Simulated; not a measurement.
# Effective band structure of Li2ZrN2 with O on a N site, part 2 of 3

Wanted: the spectral function A(k,E) of Li2ZrN2 with O on a N site along the parent's path.

DFT, PBEsol, plane-wave PAW, default files, scalar-relativistic.

So far. Step 2 (The host crystal): The largest force, 0.16 eV/Å, shows that the atoms would still move at this level, mesh and basis. At -2.8 GPa the cell is away from the equilibrium volume of this level: left free, it would shrink.

## Step 3: Relaxation (continued)

Step by step:

```
step  energy less that of the first step (eV)  largest force component (eV/Å)
   1                                   0.0000                          1.3014
   2                                  -0.0466                          1.2901
   3                                  -0.1696                          0.2675
   4                                  -0.1714                          0.1412
   5                                  -0.1794                          0.0410
   6                                  -0.1802                          0.0556
   7                                  -0.1806                          0.0108
```

The run keeps the 2 symmetry operations that it works with, so distortions that break them were not tested.

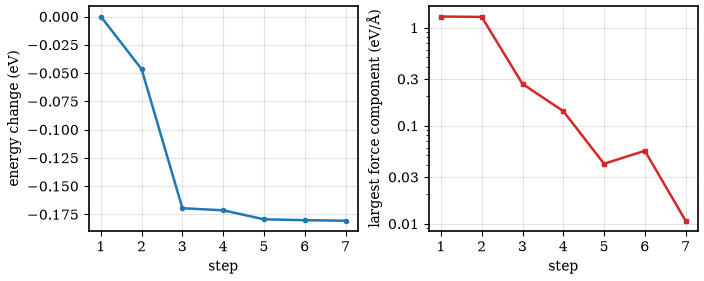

Energy and largest force along the relaxation.

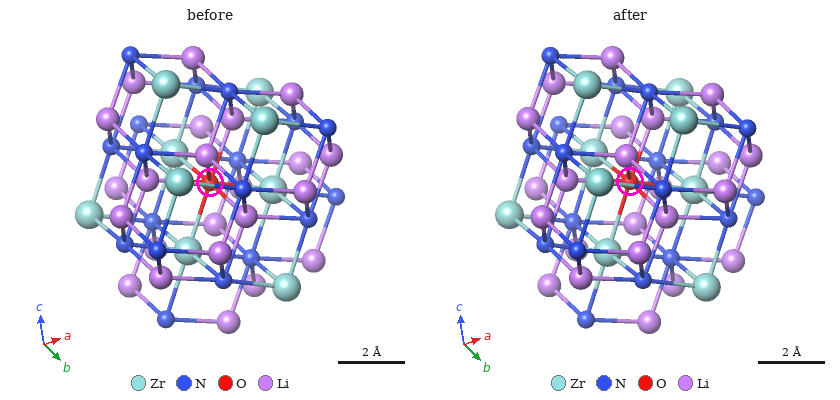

Before and after: the atoms that start within 5 Å of the centre. O10, which moves most, is ringed if it is among them.

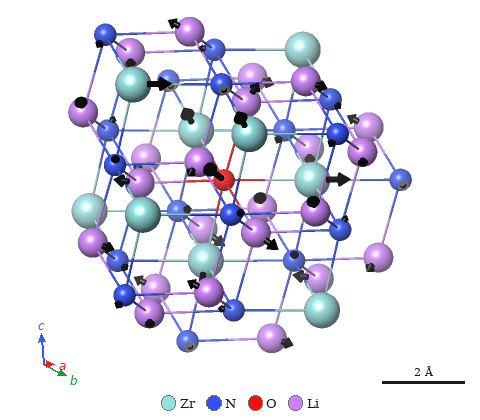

Displacements in the relaxation near the centre, exaggerated; the longest in the cell stands for 0.10 Å.

The atoms that moved most (Å):

```
atom      dx      dy      dz  length
 O10   0.001   0.000  -0.095   0.095
 Zr1  -0.034  -0.020   0.029   0.049
 Zr3   0.034  -0.019   0.024   0.046
 Zr4   0.000   0.039   0.024   0.046
Li17   0.010   0.006  -0.029   0.031
Li13   0.009  -0.030   0.003   0.031
Li14  -0.021   0.022   0.003   0.031
Li16   0.020   0.011   0.009   0.024
```

Final coordinates:

```cif
data_structure
_symmetry_space_group_name_H-M 'P 1'
_symmetry_Int_Tables_number 1
_cell_length_a 6.3461
_cell_length_b 6.3461
_cell_length_c 6.5566
_cell_angle_alpha 104.969
_cell_angle_beta 104.969
_cell_angle_gamma 117.793
_cell_volume 202.30
loop_
_atom_site_label
_atom_site_type_symbol
_atom_site_fract_x
_atom_site_fract_y
_atom_site_fract_z
_atom_site_occupancy
Zr1 Zr 0.99388 0.99922 0.99310 1
Zr2 Zr 0.49993 0.49995 0.99987 1
Zr3 Zr 0.99444 0.99876 0.50353 1
Zr4 Zr 0.50476 0.50909 0.50353 1
N5 N 0.22042 0.44555 0.16796 1
N6 N 0.72241 0.94754 0.16796 1
N7 N 0.22109 0.44324 0.66433 1
N8 N 0.71928 0.94653 0.66581 1
N9 N 0.77930 0.55619 0.33550 1
O10 O 0.28705 0.04640 0.33345 1
N11 N 0.77995 0.55634 0.83268 1
N12 N 0.27634 0.05273 0.83268 1
Li13 Li 0.01958 0.63662 0.16539 1
Li14 Li 0.52878 0.14581 0.16539 1
Li15 Li 0.02279 0.64220 0.66499 1
Li16 Li 0.52633 0.14435 0.67069 1
Li17 Li 0.97857 0.35674 0.33532 1
Li18 Li 0.47450 0.85606 0.33057 1
Li19 Li 0.97893 0.36195 0.83364 1
Li20 Li 0.47168 0.85471 0.83364 1
```

This step gave:

```yaml
free_energy: -21372.9150 eV
energy_at_zero_smearing: -21372.9126 eV
smearing_term_ts: 0.004712 eV
fermi_energy: 11.33 eV
symmetry_operations: 2
```

The relaxation ends 9.0 meV an atom lower, with a largest force component of 0.011 eV/Å. The starting moments have collapsed: the run ends non-magnetic.

## Step 4: Unfolding onto the small cell

The supercell folds the bands of 4 small cells together. Projecting each state on the small cell's wave vectors undoes that and gives the initial-state part of what angle-resolved photoemission maps, without matrix elements.

File input.yaml:

```yaml
crystal:
  lattice:
    - [-1.6391532353, 2.8390966849, -5.43381109]
    - [-1.6391532353, 2.8390966849, 5.43381109]
    - [6.556612941, 0.0, 0.0]
  atoms:
    - { symbol: Zr, position: [-0.0061241873, -0.0007807082, -0.0069048955], spin: 0.3 }
    - { symbol: Zr, position: [0.4999263948, 0.4999469494, -0.0001266557] }
    - { symbol: Zr, position: [-0.0055627608, -0.001236264, 0.503527484], spin: 0.3 }
    - { symbol: Zr, position: [0.504763748, 0.5090902447, 0.503527484], spin: 0.3 }
    - { symbol: "N", position: [0.220417767, 0.4455476714, 0.1679559837] }
    - { symbol: "N", position: [0.7224083123, 0.9475382168, 0.1679559837] }
    - { symbol: "N", position: [0.2210880142, 0.4432388463, 0.6643268605] }
    - { symbol: "N", position: [0.7192803333, 0.946528175, 0.6658085083] }
    - { symbol: "N", position: [0.779303044, 0.5561933248, 0.3354963688] }
    - { symbol: O, position: [0.2870460229, 0.0464018401, 0.3334478629], spin: 0.3 }
    - { symbol: "N", position: [0.7799487111, 0.556336081, 0.8326797248] }
    - { symbol: "N", position: [0.2763436438, 0.0527310137, 0.8326797248] }
    - { symbol: Li, position: [0.019581112, 0.6366177832, 0.165394681], spin: 0.3 }
    - { symbol: Li, position: [0.5287768978, 0.145813569, 0.165394681], spin: 0.3 }
    - { symbol: Li, position: [0.0227868117, 0.6422043826, 0.6649911943] }
    - { symbol: Li, position: [0.5263308794, 0.1443541475, 0.6706850269], spin: 0.3 }
    - { symbol: Li, position: [0.9785742141, 0.35674242, 0.3353166341] }
    - { symbol: Li, position: [0.4745020482, 0.8560649713, 0.3305670195], spin: 0.3 }
    - { symbol: Li, position: [0.9789252575, 0.3619544285, 0.8336381643] }
    - { symbol: Li, position: [0.4716837358, 0.8547129068, 0.8336381643] }
magnetization:
  spin_polarized: true
kpoints:
  mp_grid: { grid: [4, 4, 4] }
scf:
  occupations: { method: fermi_dirac, width: 0.02 }
  n_extra_bands: 16
hamiltonian:
  xc: pbesol
  pseudopotentials: { kind: paw }
output:
  forces: true
  stress: true
  dos:
    projected:
      site_lists:
        Zr: [0, 1, 2, 3]
        "N": [4, 5, 6, 7, 8, 10, 11]
        O: [9]
        Li: [12, 13, 14, 15, 16, 17, 18, 19]
    de: 0.05
    e_range: [-30, 12]
    method: { smearing: { sigma: 0.1, scheme: gaussian } }
  eigenstates:
    kpoints:
      - [0.0, 0.0, 0.0]
      - [0.0, 0.0, 0.1]
      - [0.0, 0.0, 0.2]
      - [0.0, 0.0, 0.3]
      - [0.0, 0.0, 0.4]
      - [0.0, 0.0, 0.5]
      # [... 36 more points ...]
      - [-0.2222225, -0.2222225, -0.27777833]
      - [-0.166667, -0.166667, -0.333334]
    e_range: [-9.0, 7.0]
    unfold: { supercell_matrix: [[0, 1, -1], [0, 1, 1], [2, 0, 0]] }
```

Launch:

```bash
dft run input.yaml --threads 4 --pin off --max-ram 10240MiB --backend cpu --events-out ev --progress --plain --runs-dir out
```

Numbers of over 12 decimals in the logs are rounded to 6 here.

What it wrote:

```text
[...]
Crystal: 20 atoms, lattice volume = 202.299 Å³
Basis set: ecut = 420 eV, 3919 PW (Γ), exchange–correlation on 90×90×90 points (8 copies of the dense FFT grid, shifted against one another)
Bands: 73, of which v1, the nominal top of the filled ones, is band 57 counted from 1 (56 counted from 0)
Symmetry: 2 space group operations
[...]
k-points: 24 of 64 (time reversal used)
[...]
Starting moments: Σ|m| = 2.4 μB on 8 of 20 sites
[...]
SCF iter   1: F=—  HF=-21377.478547 eV  |F-HF|=—  |Δ(HF+E_count)|=         —  Δρ=4.54e-2 (↑4.54e-2 ↓3.71e-2)  dr2=2.00e1  dr2_m=1.47e-1  M=0.124 μB ∫|m|=0.310 μB  β_m=0.30  ethr=3.10e-3  ⟨swp⟩=6.5  Hψ=13621  notcnv=0  defer=100
[...]
SCF iter  15: F=-21372.914975 eV  HF=-21372.914975 eV  |F-HF|=1.06e-8  |Δ(HF+E_count)|=   2.30e-8  Δρ=8.69e-7 (↑8.69e-7 ↓8.08e-7)  dr2=1.22e-8  dr2_m=3.46e-12  M=0.000 μB ∫|m|=0.000 μB  ethr=1.72e-11  ⟨swp⟩=10.3  Hψ=14058  notcnv=0
SCF 1 converged in 15 iterations: F = -21372.914975 eV  dr2 = 1.22e-8
[...]
NSCF: frozen V_eff on 44 k-points
SCF converged after 15 iterations
Magnetization: 0.0000 μB (56.5000 up, 56.5000 down)
Absolute magnetization: 0.0000 μB (∫|ρ↑−ρ↓|, with the PAW one-centre terms)
[...]
Per-site moments (μB) at R_I (Å): [(3.2027511968273046e-7, 0.913812), (3.7330103762541513e-7, 0.930372), (3.1711945993748407e-7, 0.912489), (3.171194600224699e-7, 0.912489), (-3.3750466083413514e-7, 0.851399), (-3.375046609322058e-7, 0.851399), (-2.3638609518765487e-7, 0.846261), (-2.6711172917595075e-7, 0.858028), (-4.0622942167629045e-7, 0.848646), (-3.311206636533965e-8, 0.846830), (-3.912169674925432e-7, 0.853621 [...]
Free energy (F): -21372.914975 eV
[...]
Internal energy: -21372.910263 eV  (E = F + TS)
E sigma→0 (E₀):  -21372.912619 eV
Entropy (-TS):   -0.004712 eV (-0.236 meV/atom)
Fermi energy:    11.334631 eV
[...]
--- Forces (eV/Å), atoms counted from 1 ---
  atom   1  Zr     0.00399254     0.00230509     0.00056759
  atom   2  Zr     0.00462858     0.00267231    -0.01074438
  atom   3  Zr    -0.00108402    -0.00287308     0.00564387
  atom   4  Zr    -0.00303017     0.00049776     0.00564387
  atom   5  N      0.00286714    -0.00390078    -0.00273829
  atom   6  N     -0.00194460     0.00443340    -0.00273829
  atom   7  N     -0.00380609    -0.00219745     0.00082294
  atom   8  N     -0.00161471    -0.00093225    -0.00090312
  atom   9  N     -0.00112181    -0.00064768    -0.00284414
  atom  10  O     -0.00125506    -0.00072461    -0.00252700
  atom  11  N     -0.00065662    -0.00459586     0.00253663
  atom  12  N     -0.00430844     0.00172928     0.00253663
  atom  13  Li     0.00143522     0.00349428     0.00049242
  atom  14  Li     0.00374374    -0.00050421     0.00049242
  atom  15  Li    -0.00080316    -0.00046371     0.00131176
  atom  16  Li     0.00313097     0.00180766    -0.00225550
  atom  17  Li    -0.00092236    -0.00053253     0.00266797
  atom  18  Li    -0.00314354    -0.00181493     0.00063610
  atom  19  Li     0.00243981     0.00027824     0.00071676
  atom  20  Li     0.00146087     0.00197382     0.00071676
  max |Σ_I F_I| component: 3.50e-5 eV/Å
--- Stress (GPa, compression-positive) ---
       -4.111520      -0.004673      -0.001559
       -0.004673      -4.106124      -0.000900
       -0.001558      -0.000900      -0.820510
  P = ⅓ Tr σ = -3.0127 GPa (-30.127 kbar)
--- Band table (eV; the first three rows and the last of 48) ---
  k-point 0 ↑: bands = [... 53 lower, 9.0521, 9.3295, 9.3522, 11.0201, 11.1297, 11.2854, 12.4529, 12.4558, ... 12 higher]
  k-point 1 ↑: bands = [... 53 lower, 8.5541, 8.9903, 9.0911, 11.3524, 11.6273, 11.6831, 12.2987, 12.8528, ... 12 higher]
  k-point 2 ↑: bands = [... 53 lower, 8.5911, 8.7138, 8.9833, 11.6958, 11.9216, 12.4482, 12.5486, 12.6286, ... 12 higher]
  k-point 23 ↓: bands = [... 53 lower, 8.5896, 8.6289, 8.6532, 11.4891, 11.7132, 12.4325, 12.5477, 13.0114, ... 12 higher]
```

Run time: 48 s. Hardware: 4 threads of Intel Xeon at 2.60GHz (Ice Lake), shared host; peak memory 1.2 GiB; 3.1 min of CPU time.

This step gave:

```yaml
pressure: -3.013 GPa
zero_of_energy: Fermi level
share_of_occupied_states_in_no_projected_shell: 0.0101 of the occupied states in the window
dos_at_the_fermi_level: 3.271 states/eV/cell
```

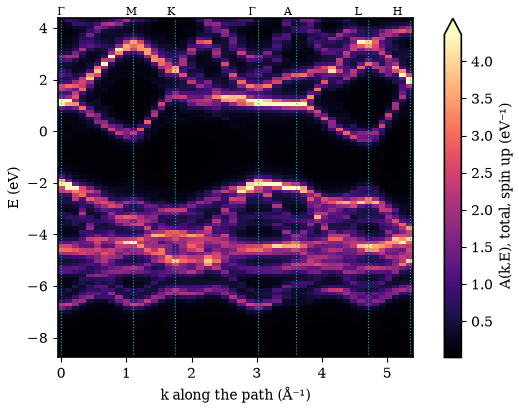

A(k,E), total, spin up over k along the path and E. Zero: Fermi level.

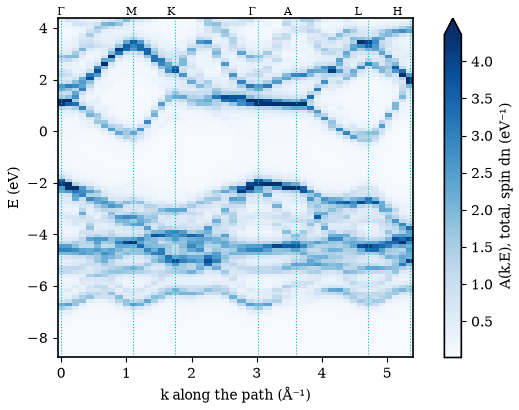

A(k,E), total, spin dn over k along the path and E. Zero: Fermi level.

Peaks of A(k,E) at the labelled points: for each region the eleven nearest the zero at most, each over 6 % of that point's highest, less those above the energy where the solved bands run out; weight and spread sum the levels within three half widths or 0.3 eV, so near peaks share levels. Peaks of the spectral function, the first 40 of 59 rows:

```
point  weight on  E (eV)  A (1/eV)  weight near the peak  rms spread of levels (eV)
    Γ      total   -4.54     6.641                 3.229                      0.115
    Γ      total    -3.6     0.945                 0.363                      0.136
    Γ      total    -3.2     1.357                  0.45                      0.067
    Γ      total   -2.72     1.193                  0.24                      0.057
    Γ      total   -2.28      6.12                 4.901                      0.135
    Γ      total      -2     11.15                  4.89                      0.134
    Γ      total    1.12     12.81                 3.949                      0.001
    Γ      total     1.7     6.718                  1.96                          0
    Γ      total    2.24     2.868                 0.768                          0
    Γ      total    2.84     3.727                 1.115                      0.005
    M      total   -5.32     4.202                 1.569                      0.054
    M      total   -4.68     3.793                  1.53                      0.105
    M      total   -4.28     9.512                 3.258                       0.07
    M      total    -3.6     4.714                 2.534                      0.136
    M      total   -3.34     5.354                 2.913                      0.155
    M      total   -2.72     3.255                 1.104                      0.052
    M      total    -0.3      2.19                 1.958                      0.114
    M      total   -0.06     4.883                 1.958                      0.114
    M      total    3.22     6.308                 3.933                      0.117
    M      total    3.44     7.126                 3.933                      0.117
    K      total      -5     7.846                 3.551                      0.122
    K      total   -4.56     2.398                 1.084                      0.193
    K      total    -4.2     5.174                 3.375                      0.147
    K      total   -3.96     7.037                 3.211                      0.124
    K      total    -3.1     5.557                  1.76                      0.032
    K      total    0.54     0.844                 0.223                          0
    K      total    1.36     4.619                 1.865                      0.087
    K      total    2.38     9.062                  3.23                      0.039
    K      total    2.84     1.822                 0.603                       0.11
    K      total    3.08     1.337                 0.731                      0.143
    A      total   -5.16     4.692                 1.948                      0.088
    A      total   -4.42     7.691                 3.621                      0.113
    A      total   -4.04     3.628                 1.235                      0.115
    A      total   -3.46     1.972                 0.737                       0.09
    A      total   -2.66     1.098                 0.176                      0.023
    A      total   -2.18      10.2                 3.319                      0.021
    A      total    1.04     12.64                 3.948                      0.002
    A      total    2.16     6.126                 1.885                          0
    A      total    3.94     2.071                  0.57                          0
    L      total   -5.96      1.87                 0.462                          0
```

The DOS has structure finer than the step of the table below, so its rows give means over 2.5 eV, whole bins alone (the curve runs from -30.0 to 4.12 eV). Peaks (eV: height): total -27.77: 37.4, -14.38: 17.3, -4.38: 21.5, 3.33: 16.1; N 2p -5.38: 8.39, -4.38: 14.3, -2.77: 11.9, 3.33: 1.97; Zr 4d 0.42: 5.62, 1.12: 6.36, 2.33: 8.58, 3.33: 11.8; O 2p -6.28: 7.80, -5.38: 1.56; Li 2s -13.97: 0.920, -5.38: 1.05, 3.12: 1.19, 3.92: 1.67.

* holds the states left over by the projection beside any projected weight of its own, shared among the starred shells. Table of DOS by E, zero at the Fermi level; means over each step; 7 of 11 lines; values in states/eV/cell:

```
E (eV)  total     N 2p   Zr 4d    O 2p   Li 2s   Zr 5s  Zr 5p*
 -27.5   9.60    0.157  0.0382  0.0119  0.0533  0.0272       0
 -25.0      0        0       0       0       0       0       0
 -22.5      0        0       0       0       0       0       0
 -20.0  0.800   2.9e-4  0.0450       0  0.0381  0.0273  0.0185
 -17.5      0        0       0       0       0       0       0
 -15.0   4.80  0.00613   0.570  8.8e-4   0.310   0.307   0.110
 -12.5  0.802   5.5e-4  0.0269  3.4e-5  0.0463  0.0132  0.0300
 -10.0      0        0       0       0       0       0       0
  -7.5   1.51    0.271   0.288   0.767  0.0716  0.0813  0.0101
  -5.0   11.8     6.97    2.62    1.09   0.446   0.247   0.173
  -2.5   5.90     4.86   0.475   0.168  0.0982  0.0291   0.119
   0.0   3.10    0.607    2.16  0.0516  0.0871  0.0486  0.0396
   2.5   7.92     1.11    5.29  0.0925   0.504  0.0962   0.188
```

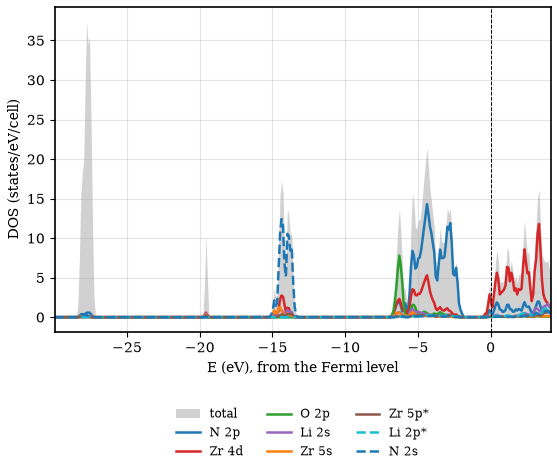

DOS against E.

Simulated valence spectra by photon energy, shown to 13 eV, since a deeper line would dwarf them at some energies; the 100 % can be that line's tail at the edge; this run's widths, added to any smearing of the DOS itself: Gaussian 0.2 eV, Lorentzian 0.05 eV. Table of intensity by binding energy, zero at the Fermi level; values in % of the maximum within 13 eV:

```
binding energy (eV)  21.2 eV  40.8 eV  1486.7 eV  5414.7 eV  9251.7 eV
                  0     9.45     6.37       21.8       22.3       17.8
                  2     4.87     5.72       1.36       1.34       1.13
                  4     65.8     69.5       55.4       61.9       54.7
                  6     23.9     30.2       27.6       37.4       40.5
                  8    0.206    0.245      0.325      0.568      0.602
                 10   0.0667   0.0949      0.266      0.571      0.607
                 12        -    0.112      0.668       1.45       1.55
```

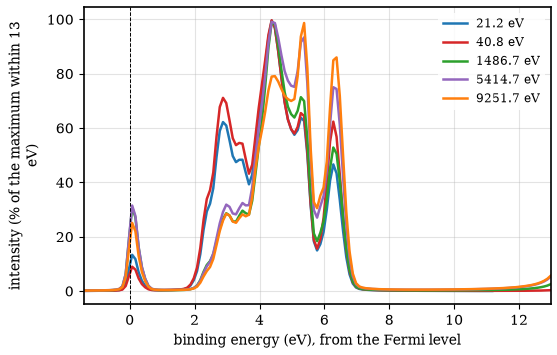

Intensity, plotted against binding energy.

Maxima picked by a test of local sharpness, so broad peaks and shoulders can be missing; peaks within 0.45 eV of a curve's cut are left out. Valence peaks, by row, the first 40 of 46 rows:

```
photon energy (eV)  binding energy (eV)  height (% of the maximum within 13 eV)  main shell  its share (%)
              21.2                  6.3                                   46.99        O 2p          51.42
              21.2                  5.3                                   64.68        N 2p          57.85
              21.2                  4.4                                     100        N 2p           66.2
              21.2                 3.45                                   48.89        N 2p          80.09
              21.2                  2.9                                   62.37        N 2p          88.34
              21.2                  0.1                                   13.91       Zr 4d          78.85
              40.8                 27.7                                   188.2       Zr 4p          97.57
              40.8                19.55                                   13.01        O 2s          88.65
              40.8                14.35                                   40.47        N 2s          78.12
              40.8                 13.9                                   31.56        N 2s          86.85
              40.8                  6.3                                    62.6        O 2p          70.41
              40.8                  5.3                                    66.5        N 2p           67.4
              40.8                  4.4                                     100        N 2p           79.3
              40.8                 3.45                                   54.96        N 2p          85.35
              40.8                  2.9                                    71.2        N 2p           92.7
              40.8                  0.1                                   9.333       Zr 4d          60.57
              1487                 27.7                                    2932       Zr 4p          99.72
              1487                19.55                                   212.6        O 2s          95.74
              1487                14.35                                   318.2        N 2s          83.89
              1487                 13.9                                   254.6        N 2s          90.91
              1487                  6.3                                    53.6       Zr 4d          66.13
              1487                  5.3                                   72.31       Zr 4d          78.62
              1487                  4.4                                     100       Zr 4d          84.73
              1487                  3.5                                   29.74       Zr 4d          68.86
              1487                    3                                   28.85       Zr 4d          62.65
              1487                  0.1                                   32.09       Zr 4d           92.9
              5415                 27.7                                   10023       Zr 4p          99.83
              5415                19.55                                   481.7        O 2s          95.42
              5415                14.35                                   643.2        N 2s          85.81
              5415                 13.9                                   523.2        N 2s          91.46
              5415                  6.3                                   76.84       Zr 5s          44.65
              5415                 5.35                                   95.19       Zr 4d          49.93
              5415                  4.4                                     100       Zr 4d          71.68
              5415                  3.5                                   32.54       Zr 4d          53.24
              5415                    3                                   32.11       Zr 4d          47.62
              5415                  0.1                                   32.77       Zr 4d          76.98
              9252                 27.7                                   10754       Zr 4p          99.82
              9252                19.55                                   519.5        O 2s          94.24
              9252                 14.4                                   691.2        N 2s           81.5
              9252                 13.9                                     553        N 2s          89.89
```

(Part 2 of 3 ends here.)

[Logs are printed without paths, hosts, clocks, repeated set-up lines and the standing remarks that a program may print on its own settings, such as how far it seeks lower states.]

[Hosts, paths, dates, database ids (printed as entryN), source tags and the programs' standing remarks are cut or masked in the printed files.]

[Maps of the electrostatic potential energy from the program leave out the sawtooth potential of an applied field or a dipole correction, so their vacuum need not be flat; work functions include it.]
